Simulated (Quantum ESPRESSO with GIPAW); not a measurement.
# Chemical-shift anisotropy of ¹⁵N in PNO

PNO, trigonal, space group P3₂ (No. 145). The magnetic shielding tensors come from a GIPAW calculation (PBEsol, Quantum ESPRESSO), after the atoms had been relaxed in the given cell. The plot shows what the N site would give in a powder that doesn't spin, from the shielding tensor alone; couplings to other nuclei are left out, and 0.76 ppm of broadening is added. No reference line is used, so all values count from the isotropic shift.

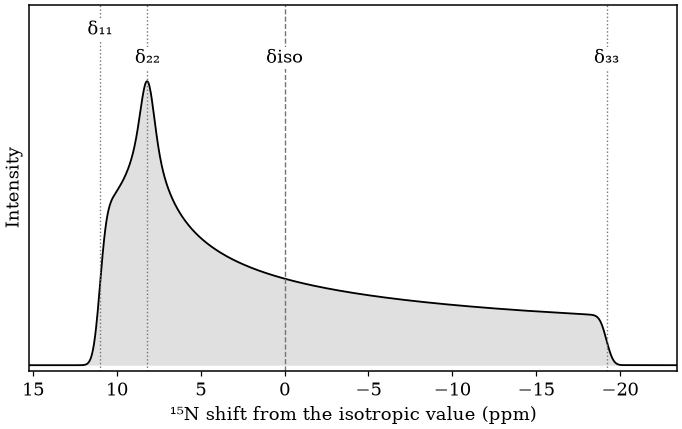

Each N atom has two P at 1.57 Å. The pattern's two ends give δ₁₁ = 11.0 ppm and δ₃₃ = −19.2 ppm, its peak δ₂₂ = 8.2 ppm. The span is 30.2 ppm. Fast spinning at the magic angle would gather all this into one line at zero, the mean of the three. The structure is taken as given: this run doesn't tell whether it is the form that the compound takes at room conditions.

Measured cost of this study's runs, whether or not they are used above (PBEsol, PNO, 9 atoms, k-mesh 4×4×3, cutoff 55 Ry), all on 4 MPI ranks of Arm Neoverse V1, shared host:

| program | run | wall time |
| --- | --- | --- |
| Quantum ESPRESSO | SCF | 46 s |
| Quantum ESPRESSO's gipaw.x | NMR shieldings | 3.9 min |

Each time is that of one step. Some steps read the files of earlier runs, which need not all be listed here.

[This study's Quantum ESPRESSO runs used a patched development version (8.0dev).]
